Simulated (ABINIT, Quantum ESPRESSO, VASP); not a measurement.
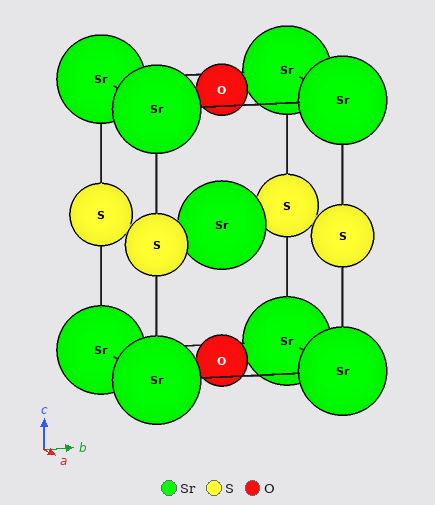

Sr₂SO, space group P4/mmm (No. 123), a = 4.043 Å, b = 4.043 Å, c = 5.718 Å, α = 90.00°, β = 90.00°, γ = 90.00° (23.37 Å³/atom). Spheres-only representation of a periodic structure, projected slightly off an axis. The conventional unit cell is drawn as a box. The cell is a structure listed in the Materials Project. It needn't be the stable form of this composition.

The cell was scaled uniformly, at fixed shape and fractional positions, in three programs or potential sets. Alike in all runs: functional PBE; k mesh 7 × 7 × 5 on the run's cell of 4 atoms; occupations fermi-dirac, width 0.05 eV; no spin polarisation; no spin-orbit coupling.

Energies from ABINIT (JTH PAW PBE v2.0):

| volume (Å³/atom) | E − E(lowest point) (meV/atom) |
| --- | --- |
| 21.967 | 14.64 |
| 22.434 | 5.79 |
| 22.902 | 1.04 |
| 23.369 | 0.00 |
| 23.837 | 2.31 |
| 24.304 | 7.63 |
| 24.771 | 15.68 |

### Fit a third-order Birch-Murnaghan equation of state to these points.

V0 = 23.27 Å³/atom, B0 = 58.2 GPa and B0′ = 4.1. V0 lies 0.4 % below the volume of the cell as given.

The same fit in all programs:

```tsv
program	V0 (Å³/atom)	B0 (GPa)	B0′
ABINIT (JTH PAW PBE v2.0)	23.27	58.2	4.1
Quantum ESPRESSO (SSSP 1.3 efficiency)	?	?	?
VASP (PBE potentials, release 64 Sr_sv, S, O)	23.40	58.0	4.3
```

### Estimate the row of Quantum ESPRESSO (SSSP 1.3 efficiency).

V0 = 23.28 Å³/atom, B0 = 58.2 GPa and B0′ = 4.3. The other rows span 23.27 to 23.40 Å³/atom and 58.0 to 58.2 GPa.

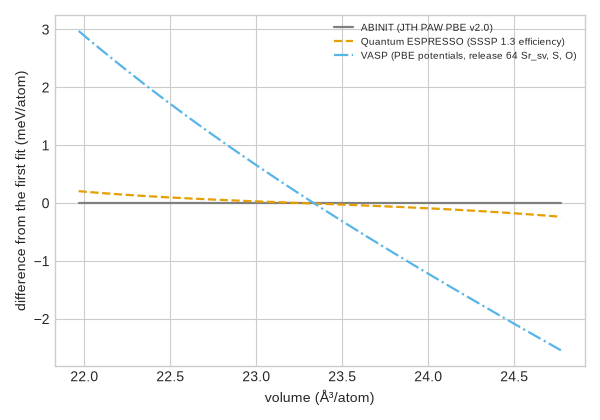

Each fitted curve, counted from its own minimum, less that of ABINIT (JTH PAW PBE v2.0). With one functional throughout, the spread comes from potentials, basis sets and numerical settings; B0′ is uncertain by a few tenths over so narrow a range.

Caveat: the cell was scaled at fixed shape and fractional positions, which overstates the stiffness of a crystal with free parameters, most of all of layers and chains.

Wall-clock times with 4 atoms in the input: PBE equation of state in Quantum ESPRESSO, 8.7 min on one thread of Intel Xeon Platinum 8488C (Sapphire Rapids). The times give a sense of scale. The hosts were shared, so the times are rough. The version of Quantum ESPRESSO was 7.5.
